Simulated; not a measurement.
## In2S3 (R-3c): G0W0 levels on several kinds of atomic data

Wanted: the error that frozen cores and pseudisation leave in GW for In2S3 (R-3c).

Calculated with an electronic-structure code; G0W0 on LDA, plane waves, several kinds of atomic data.

## (1) The starting structure

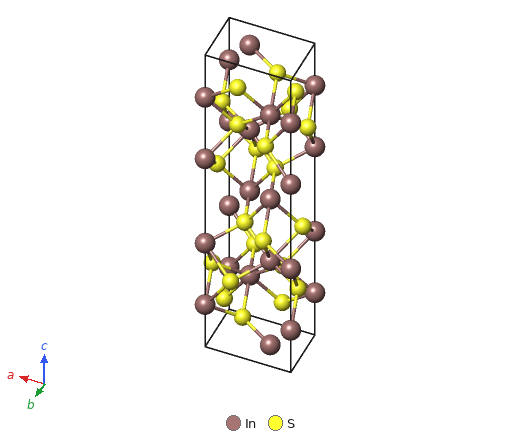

Start, viewed from a free direction; indium brown, sulfur yellow. This picture shows the conventional cell, with its axes. Some periodic images of atoms are drawn too.

Geometry: measured cell, ions relaxed with LDA. The runs that relaxed it are not among those shown.

## (2) PAW set soft_1 data

Now the one-shot GW correction: screening in the RPA, then the self-energy of the levels asked for. This step takes PAW set soft_1 files.

This step: G0W0 on LDA, plane waves, PAW; PAW set soft_1.

input.yaml

```yaml
crystal:
  lattice:
    - [3.2805, 1.8939975581, 5.8566666667]
    - [-3.2805, 1.8939975581, 5.8566666667]
    - [0.0, -3.7879951162, 5.8566666667]
  atoms:
    - { symbol: In, position: [0.3553784726, 0.3553784726, 0.3553784726] }
    - { symbol: In, position: [0.1446215274, 0.1446215274, 0.1446215274] }
    - { symbol: In, position: [0.6446215274, 0.6446215274, 0.6446215274] }
    - { symbol: In, position: [0.8553784726, 0.8553784726, 0.8553784726] }
    - { symbol: S, position: [0.5468948785, 0.9531051215, 0.25] }
    - { symbol: S, position: [0.25, 0.5468948785, 0.9531051215] }
    - { symbol: S, position: [0.9531051215, 0.25, 0.5468948785] }
    - { symbol: S, position: [0.4531051215, 0.0468948785, 0.75] }
    - { symbol: S, position: [0.75, 0.4531051215, 0.0468948785] }
    - { symbol: S, position: [0.0468948785, 0.75, 0.4531051215] }
kpoints:
  mp_grid: { grid: [2, 2, 2] }
hamiltonian:
  xc: lda
  pseudopotentials: { kind: paw, paw: { folder: soft_1 }, xc_functional: pbe }
scf:
  occupations: { method: fixed }
gw:
  n_empty_bands: 910
  ecut_chi: 150.0
  qp_bands: [v6, c3]
  qp_kpoints: [[0, 0, 0]]
  screening: { model: contour_deformation }
```

Launch:

```sh
$ dft run input.yaml --threads 2 --pin off --max-ram 73728MiB --backend cuda --events-out ev --progress --plain --runs-dir out --devices 1 --max-vram 13GiB
```

Numbers of over 12 decimals in the logs are rounded to 6 here.

Output:

```text
GPUs: using 1 of 1 available (devices: 1).
Engine: dft, x86_64-unknown-linux-gnu
Pseudopotentials: kind: paw
Pseudopotential: In, paw, valence charge 13, recommended cutoff 420 eV (normal), soft_1/In.paw
Pseudopotential: S, paw, valence charge 6, recommended cutoff 420 eV (normal), soft_1/S.paw
Functional definition: SPW92
  exchange = slater_x
  correlation = pw_c
device memory: the entry about to start is reckoned to put 2.9 GiB on a device that reports 48.1 GiB free (of which the cap on the GPU budget leaves the run 13.0 GiB)
GPU FFT provider: cuFFT
GPU libraries: cuBLAS 13.8.2, cuFFT 12.4.0, cuSOLVER 12.3.4
Crystal: 10 atoms, lattice volume = 218.334 Å³
Basis set: ecut = 420 eV, 4243 PW (Γ)
Bands: 54, of which v1, the nominal top of the filled ones, is band 44 counted from 1 (43 counted from 0)
Symmetry: 12 space group operations
Space group: R-3c (ITA 167), of the structure as read, at distance tolerance 6.0e-5 Å
k-points: 4 of 8
Non-local potential: In, projectors of the file, l = 0: 2, l = 1: 2, l = 2: 2, l = 3: 1
Non-local potential: S, projectors of the file, l = 0: 2, l = 1: 2, l = 2: 1
PAW form: soft (Blöchl's): semilocal exchange-correlation on the pseudo side does not see the compensation charge
PAW frozen core: In, regenerated for the run's functional, and the local potential with it (the file was generated under x = pbe(κ = 0.804, μ = 0.219515), c = pbe(β = 0.066725))
PAW frozen core: S, regenerated for the run's functional, and the local potential with it (the file was generated under x = pbe(κ = 0.804, μ = 0.219515), c = pbe(β = 0.066725))
PAW one-centre angular grid: In, 590 points (default); XC on 64 Gauss nodes
PAW one-centre angular grid: S, 110 points (default); XC on 64 Gauss nodes
Initial density: superposition of atomic densities (chi_scale 0.1, normalization cell, long waves kept (reshape's long-wave potential 0.00 eV rms))
Initial wavefunctions: pseudopotential atomic-orbital guess
GPU buffer pool allocated for 110592 grid points (all kernels)
GPU transforms: local potential and band sums: pruned to the plane-wave sphere, on 48×48×48
Functional: x = slater, c = lda
SCF iter   1: F=—  HF=-27051.981477 eV  |F-HF|=—  |Δ(HF+E_count)|=         —  Δρ=2.95e-2  dr2=1.55e0  ethr=3.10e-3  ⟨swp⟩=5.2  Hψ=743  notcnv=0  defer=30
preconditioner: auto → Resta (q_TF=auto, 2.345 Å⁻¹)  ε∞=4.1  [insulator: Δε(μ)=0.699 eV  Ē_g=13.307 eV  n_scr=58 (ndim 8)  ℏωp=23.6 eV  f_vac=0.002  ε∞_Penn≈4.1]
SCF iter   2: F=—  HF=-27051.599092 eV  |F-HF|=—  |Δ(HF+E_count)|=   3.82e-1  Δρ=1.58e-2  dr2=3.85e-1  ethr=1.76e-3  ⟨swp⟩=2.0  Hψ=261  notcnv=0  defer=31
SCF iter   3: F=—  HF=-27051.491328 eV  |F-HF|=—  |Δ(HF+E_count)|=   1.08e-1  Δρ=2.07e-3  dr2=1.15e-2  ethr=4.38e-4  ⟨swp⟩=2.8  Hψ=285  notcnv=0  defer=32
SCF iter   4: F=—  HF=-27051.490015 eV  |F-HF|=—  |Δ(HF+E_count)|=   1.31e-3  Δρ=5.59e-4  dr2=1.03e-3  ethr=1.30e-5  ⟨swp⟩=2.0  Hψ=280  notcnv=0  defer=32
SCF iter   5: F=—  HF=-27051.490178 eV  |F-HF|=—  |Δ(HF+E_count)|=   1.63e-4  Δρ=1.73e-4  dr2=6.91e-5  ethr=1.17e-6  ⟨swp⟩=2.8  Hψ=394  notcnv=0  defer=32
SCF iter   6: F=—  HF=-27051.490190 eV  |F-HF|=—  |Δ(HF+E_count)|=   1.18e-5  Δρ=4.54e-5  dr2=5.24e-6  ethr=7.86e-8  ⟨swp⟩=2.0  Hψ=355  notcnv=0  defer=27
SCF iter   7: F=—  HF=-27051.490190 eV  |F-HF|=—  |Δ(HF+E_count)|=   3.66e-7  Δρ=1.11e-5  dr2=4.31e-7  ethr=5.95e-9  ⟨swp⟩=2.0  Hψ=371  notcnv=0  defer=26
SCF iter   8: F=-27051.490190 eV  HF=-27051.490190 eV  |F-HF|=3.54e-9  |Δ(HF+E_count)|=   3.24e-8  Δρ=2.50e-6  dr2=2.19e-8  ethr=1.14e-10  ⟨swp⟩=14.2  Hψ=952  notcnv=0
SCF 1 converged in 8 iterations: F = -27051.490190 eV  dr2 = 2.19e-8
[...]
device memory: the entry about to start is reckoned to put 3.6 GiB on a device that reports 47.4 GiB free (of which the cap on the GPU budget leaves the run 13.0 GiB)
NSCF: frozen V_eff on 4 k-points
[...]
device memory: the entry about to start is reckoned to put 5.2 GiB on a device that reports 47.4 GiB free (of which the cap on the GPU budget leaves the run 13.0 GiB)
NSCF: frozen V_eff on 4 k-points
G₀W₀ screening: q 1/4
[... further progress lines ...]
device memory: the entry about to start is reckoned to put 1.2 GiB on a device that reports 46.4 GiB free (of which the cap on the GPU budget leaves the run 13.0 GiB)
NSCF: frozen V_eff on 1 k-points
device memory: the entry about to start is reckoned to put 1.3 GiB on a device that reports 48.7 GiB free (of which the cap on the GPU budget leaves the run 13.0 GiB)
NSCF: frozen V_eff on 1 k-points
device memory: the entry about to start is reckoned to put 1.2 GiB on a device that reports 48.8 GiB free (of which the cap on the GPU budget leaves the run 13.0 GiB)
NSCF: frozen V_eff on 1 k-points
SCF converged after 8 iterations
Free energy (F): -27051.490190 eV
Harris-Foulkes:  -27051.490190 eV  (|F-HF|=3.54e-9)
Internal energy: -27051.490190 eV  (E = F + TS)
E sigma→0 (E₀):  -27051.490190 eV
Fermi energy:    6.747979 eV
--- Per-component energies (eV) ---
  E_band       = -169.879580
  E_kinetic    = 1518.470792
  E_local      = -5541.923033  (includes V_loc(G=0)·N_el)
  E_nonlocal   = 1538.368711
  E_hartree    = 2179.940013
  E_xc         = -1093.456404
  E_vxc        = -855.870862  (∫ρ·V_xc dr)
  E_paw        = -19747.963541  (= ΣΔE_a)
  E_vpaw       = -1188.808091  (= ΣTr[D̂ρ^β])
  E_aug_tail   = 0.000295  (compensation charges beyond the density's cutoff)
  E_ewald      = -5906.984348
  E_core_change = 2.057324  (= ΣΔE_core)
  E_smearing   = -0.000000  (= −TS)
  E_closure    = 0.000000  (closes the sum)
  Σ components = -27051.490190   (vs F -27051.490190, Δ=0.00e0)
--- Band table (eV) ---
  k-point 0: bands = [... 40 lower, 6.6370, 6.6370, 6.6817, 6.6817, 7.2324, 9.2394, 9.6459, 11.7704, ... 6 higher]
  k-point 1: bands = [... 40 lower, 5.9173, 5.9173, 6.7267, 6.7267, 9.0658, 9.0658, 9.9656, 9.9656, ... 6 higher]
  k-point 2: bands = [... 40 lower, 5.9960, 6.3072, 6.7009, 6.7480, 9.4602, 9.5641, 9.6168, 10.3731, ... 6 higher]
  k-point 3: bands = [... 40 lower, 6.6179, 6.6179, 6.6179, 6.6179, 8.9757, 8.9757, 10.2280, 10.2280, ... 6 higher]
--- G₀W₀: contour deformation, 8 samples at zero and on the imaginary axis and 1 off it, 8 q-points, 910 empty bands' worth ---
  eigenvalues of the whole cell's RPA ε∞ on this k-mesh (on a slab, of 1 + 4πα/V) = 30.4355, 50.6582, 50.6582; static W/v taken at q = 0 is 0.022867
    ik  band        ε_KS         Σx   Σc(E_QP)       V_xc       Z   E_QP_lin       E_QP  E_QP is
     0    39      6.3013   -18.2213     2.4480   -15.4145  0.6882     5.9303     5.9426  root
     0    40      6.3013   -18.2213     2.4480   -15.4145  0.6882     5.9303     5.9426  root
     0    41      6.6370   -19.1038     2.2022   -16.5573  0.6983     6.2826     6.2928  root
     0    42      6.6370   -19.1038     2.2022   -16.5573  0.6983     6.2826     6.2928  root
     0    43      6.6817   -18.3527     2.2433   -15.7742  0.6938     6.3367     6.3464  root
     0    44      6.6817   -18.3527     2.2433   -15.7742  0.6938     6.3367     6.3464  root
     0    45      7.2324   -11.9336    -4.2904   -16.5667  0.7350     7.5845     7.5751  root
     0    46      9.2394   -11.2998    -3.9141   -15.4251  0.7135     9.4535     9.4505  root
     0    47      9.6459    -8.7346    -4.5038   -13.5428  0.7328     9.9584     9.9502  root
```

Elapsed: 12 s, on 1 × NVIDIA H100 80GB HBM3 (shared by 6 runs) with 2 threads of AMD EPYC 7R13 (Zen 3), shared host; peak memory 1.7 GiB.

This step gave:

```yaml
bands_summed: 954
rpa_eps_infinity_on_this_mesh_eigenvalues: 30.44, 50.66, 50.66
plane_waves_in_the_screening_matrix: 917
q_points_in_the_mesh: 8
least_direct_g0w0_gap_on_the_computed_points: 1.229 eV
```

## (3) Hard PAW data

This step: G0W0 on LDA, plane waves, PAW.

input.yaml, as its differences from that of step 2:

```diff
@@ -20,3 +20,3 @@
   xc: lda
-  pseudopotentials: { kind: paw, paw: { folder: soft_1 }, xc_functional: pbe }
+  pseudopotentials: { kind: paw, source: dft }
 scf:
```

Output:

```text
GPUs: using 1 of 1 available (devices: 1).
[...]
GPU FFT provider: cuFFT
GPU libraries: cuBLAS 13.8.2, cuFFT 12.4.0, cuSOLVER 12.3.4
Crystal: 10 atoms, lattice volume = 218.334 Å³
Basis set: ecut = 710 eV, 9367 PW (Γ)
Bands: 72, of which v1, the nominal top of the filled ones, is band 60 counted from 1 (59 counted from 0)
[... 1 set-up line left out ...]
[...]
k-points: 4 of 8
[...]
GPU buffer pool allocated for 373248 grid points (all kernels)
[...]
SCF iter   1: F=—  HF=-40528.677903 eV  |F-HF|=—  |Δ(HF+E_count)|=         —  Δρ=3.48e-2  dr2=1.64e0  ethr=3.10e-3  ⟨swp⟩=5.0  Hψ=904  notcnv=0  defer=38
[...]
SCF iter   8: F=-40528.194004 eV  HF=-40528.194004 eV  |F-HF|=3.70e-9  |Δ(HF+E_count)|=   9.82e-8  Δρ=3.55e-6  dr2=2.83e-8  ethr=8.33e-11  ⟨swp⟩=13.5  Hψ=1273  notcnv=0
SCF 1 converged in 8 iterations: F = -40528.194004 eV  dr2 = 2.83e-8
[...]
NSCF: frozen V_eff on 4 k-points
[...]
G₀W₀ screening: q 1/4
[... further progress lines ...]
[...]
SCF converged after 8 iterations
Free energy (F): -40528.194004 eV
[...]
Internal energy: -40528.194004 eV  (E = F + TS)
E sigma→0 (E₀):  -40528.194004 eV
Fermi energy:    7.670910 eV
[...]
--- Band table (eV) ---
  k-point 0: bands = [... 56 lower, 7.5594, 7.5594, 7.6041, 7.6041, 8.1569, 10.1631, 10.5689, 12.6935, ... 8 higher]
  k-point 1: bands = [... 56 lower, 6.8399, 6.8399, 7.6494, 7.6494, 9.9891, 9.9891, 10.8891, 10.8891, ... 8 higher]
  k-point 2: bands = [... 56 lower, 6.9187, 7.2293, 7.6235, 7.6709, 10.3834, 10.4875, 10.5396, 11.2962, ... 8 higher]
  k-point 3: bands = [... 56 lower, 7.5404, 7.5404, 7.5404, 7.5404, 9.8988, 9.8988, 11.1520, 11.1520, ... 8 higher]
[...]
bands read: the sum over 970 bands ends inside a degenerate multiplet in 1 slot, whose members it reads at an even weight; the widest, k=3: bands 969 to 972 (counted from 1) at 2/4 each
[...]
0    55      7.2243   -18.2232     2.4616   -15.4203  0.6877     6.8726     6.8829  root
     0    56      7.2243   -18.2232     2.4616   -15.4203  0.6877     6.8726     6.8829  root
     0    57      7.5594   -19.1072     2.2246   -16.5659  0.6986     7.2346     7.2427  root
     0    58      7.5594   -19.1072     2.2246   -16.5659  0.6986     7.2346     7.2427  root
     0    59      7.6041   -18.3559     2.2566   -15.7804  0.6941     7.2769     7.2853  root
     0    60      7.6041   -18.3559     2.2566   -15.7804  0.6941     7.2769     7.2853  root
     0    61      8.1569   -11.9628    -4.2476   -16.5926  0.7351     8.5517     8.5391  root
     0    62     10.1631   -11.3087    -3.8946   -15.4369  0.7137    10.4005    10.3967  root
     0    63     10.5689    -8.7480    -4.4909   -13.5561  0.7330    10.8951    10.8861  root
```

Wall time 13 s (1 × NVIDIA H100 80GB HBM3 (shared by 6 runs) with 2 threads); peak memory 2.3 GiB; 15 s of CPU time.

Numbers from this step:

- bands summed: 970
- RPA ε∞ on this mesh (eigenvalues): 30.28, 50.24, 50.24
- plane waves in the screening matrix: 917
- q-points in the mesh: 8
- least direct G0W0 gap on the computed points: 1.254 eV

## (4) Norm-conserving data

This step: G0W0 on LDA, plane waves, norm-conserving pseudopotentials.

input.yaml, as its differences from that of step 3:

```diff
@@ -20,3 +20,3 @@
   xc: lda
-  pseudopotentials: { kind: paw, source: dft }
+  pseudopotentials: { kind: nc }
 scf:
```

Output:

```text
GPUs: using 1 of 1 available (devices: 1).
[...]
GPU FFT provider: cuFFT
GPU libraries: cuBLAS 13.8.2, cuFFT 12.4.0, cuSOLVER 12.3.4
Crystal: 10 atoms, lattice volume = 218.334 Å³
Basis set: ecut = 952.398519 eV, 14603 PW (Γ)
Bands: 54, of which v1, the nominal top of the filled ones, is band 44 counted from 1 (43 counted from 0)
[... 1 set-up line left out ...]
[...]
k-points: 4 of 8
[...]
0    42      6.7537   -19.1406     2.2094   -16.5953  0.6976     6.4078     6.4177  root
     0    43      6.8053   -18.3871     2.2524   -15.8141  0.6931     6.4759     6.4848  root
     0    44      6.8053   -18.3871     2.2524   -15.8141  0.6931     6.4759     6.4848  root
     0    45      7.3397   -12.0069    -4.2333   -16.6527  0.7349     7.7691     7.7522  root
     0    46      9.3537   -11.3479    -3.8847   -15.4819  0.7129     9.6076     9.6030  root
     0    47      9.7677    -8.7953    -4.4836   -13.6116  0.7303    10.1099    10.1003  root
[key lines of the parts left out:]
SCF converged after 8 iterations
Free energy (F): -9021.775854 eV
Fermi energy:    6.866536 eV
```

Run time: 15 s. Hardware: 1 × NVIDIA H100 80GB HBM3 (shared by 6 runs) with 2 threads; peak memory 2.7 GiB; 19 s of CPU time.

This step gave:

```yaml
bands_summed: 954
rpa_eps_infinity_on_this_mesh_eigenvalues: 31.49, 54.21, 54.21
plane_waves_in_the_screening_matrix: 917
least_direct_g0w0_gap_on_the_computed_points: 1.267 eV
```

## (5) All-electron data

This step: G0W0 on LDA, plane waves, all-electron datasets made for the crystal.

input.yaml, as its differences from that of step 4:

```diff
@@ -20,3 +20,3 @@
   xc: lda
-  pseudopotentials: { kind: nc }
+  pseudopotentials: { kind: all_electron }
 scf:
```

Output:

```text
GPUs: using 1 of 1 available (devices: 1).
[...]
GPU FFT provider: cuFFT
GPU libraries: cuBLAS 13.8.2, cuFFT 12.4.0, cuSOLVER 12.3.4
Crystal: 10 atoms, lattice volume = 218.334 Å³
Basis set: ecut = 2805 eV, 73581 PW (Γ)
Bands: 176, of which v1, the nominal top of the filled ones, is band 146 counted from 1 (145 counted from 0)
[... 1 set-up line left out ...]
[...]
k-points: 4 of 8
[...]
0   144     10.7755   -19.1359     2.2022   -16.5978  0.6993    10.4299    10.4396  root
     0   145     10.8194   -18.3848     2.2343   -15.8124  0.6948    10.4713    10.4813  root
     0   146     10.8194   -18.3848     2.2343   -15.8124  0.6948    10.4713    10.4813  root
     0   147     11.3727   -11.9962    -4.2698   -16.6287  0.7359    11.7465    11.7353  root
     0   148     13.3783   -11.3337    -3.9130   -15.4653  0.7142    13.6002    13.5969  root
     0   149     13.7846    -8.7650    -4.5061   -13.5765  0.7335    14.0983    14.0899  root
[key lines of the parts left out:]
SCF converged after 8 iterations
Free energy (F): -704608.609490 eV
Fermi energy:    10.886409 eV
```

Run time: 2.3 min. Hardware: 1 × NVIDIA H100 80GB HBM3 (shared by 6 runs) with 2 threads; peak memory 9.1 GiB.

This step gave:

```
bands summed                                 : 1056
RPA ε∞ on this mesh (eigenvalues)            : 30.28, 50.18, 50.18
plane waves in the screening matrix          : 917
least direct G0W0 gap on the computed points : 1.254 eV
```

## (6) The levels at Γ

LDA levels at Γ, in eV from the top filled level at Γ, which need not be the valence top:

| band | PAW set soft_1 | hard PAW | norm-conserving | all-electron |
| --- | --- | --- | --- | --- |
| v6 | -0.380 | -0.380 | -0.383 | -0.380 |
| v5 | -0.380 | -0.380 | -0.383 | -0.380 |
| v4 | -0.045 | -0.045 | -0.052 | -0.044 |
| v3 | -0.045 | -0.045 | -0.052 | -0.044 |
| v2 | 0.000 | 0.000 | 0.000 | 0.000 |
| v1 | 0.000 | 0.000 | 0.000 | 0.000 |
| c1 | 0.551 | 0.553 | 0.534 | 0.553 |
| c2 | 2.558 | 2.559 | 2.548 | 2.559 |
| c3 | 2.964 | 2.965 | 2.962 | 2.965 |

G0W0 levels at Γ, in eV from the top filled level at Γ, which need not be the valence top:

```csv
band,PAW set soft_1,hard PAW,norm-conserving,all-electron
v6,-0.404,-0.402,-0.409,-0.401
v5,-0.404,-0.402,-0.409,-0.401
v4,-0.054,-0.043,-0.067,-0.042
v3,-0.054,-0.043,-0.067,-0.042
v2,0.000,0.000,0.000,0.000
v1,0.000,0.000,0.000,0.000
c1,1.229,1.254,1.267,1.254
c2,3.104,3.111,3.118,3.116
c3,3.604,3.601,3.616,3.609
```

Times are wall times on 1 × NVIDIA H100 80GB HBM3 (shared by 6 runs) with 2 threads of AMD EPYC 7R13 (Zen 3), shared host, good to a factor of about two.

```
           data  cutoff (eV)  plane waves  electrons     time  host memory (GiB)
 PAW set soft_1          420         4243       88.0     12 s                1.7
       hard PAW          710         9367      120.0     13 s                2.3
norm-conserving          952        14603       88.0     15 s                2.7
   all-electron         2805        73581      292.0  2.3 min                9.1
```

## (7) Summary of results

```json
{
 "PAW set soft_1": "direct gap at Γ 1.23 eV (start 0.55 eV)",
 "hard PAW": "direct gap at Γ 1.25 eV (start 0.55 eV)",
 "norm-conserving": "direct gap at Γ 1.27 eV (start 0.53 eV)",
 "all-electron": "direct gap at Γ 1.25 eV (start 0.55 eV)",
 "settings": "2×2×2 mesh, 910 empty bands, screening to 150 eV"
}
```

In words: Against the all-electron run, the direct G0W0 gap at Γ differs by −0.03 eV (PAW set soft_1), −0.0002 eV (hard PAW) and +0.01 eV (norm-conserving), and the starting gap by −0.003, −0.0005 and −0.02 eV. The largest difference in any level is −0.03 eV, for v4 on norm-conserving data. All runs share mesh, empty bands and screening cutoff, which are modest; harder data converge more slowly in bands, so part of the differences is basis error. The RPA ε∞ on this mesh reaches over 25; with a narrow direct gap a coarse mesh can overstate it, and the correction is then too small. The many-body steps are scalar-relativistic: spin-orbit coupling is not in them.

[Paths, hosts, dates, memory and timing lines, banners, echoed tables and standing remarks are left out of the program output.]

[Logs are printed without paths, hosts, clocks, repeated set-up lines and the standing remarks that a program may print on its own settings, such as how far it seeks lower states.]

[Runs of the session that timed out or met a known fault of the program may be left out.]

[Cells called generated may have been cut or substituted from an entry of the Crystallography Open Database or the Materials Project.]

[Hosts, paths, dates, database ids (printed as entryN), source tags and the programs' standing remarks are cut or masked in the printed files.]
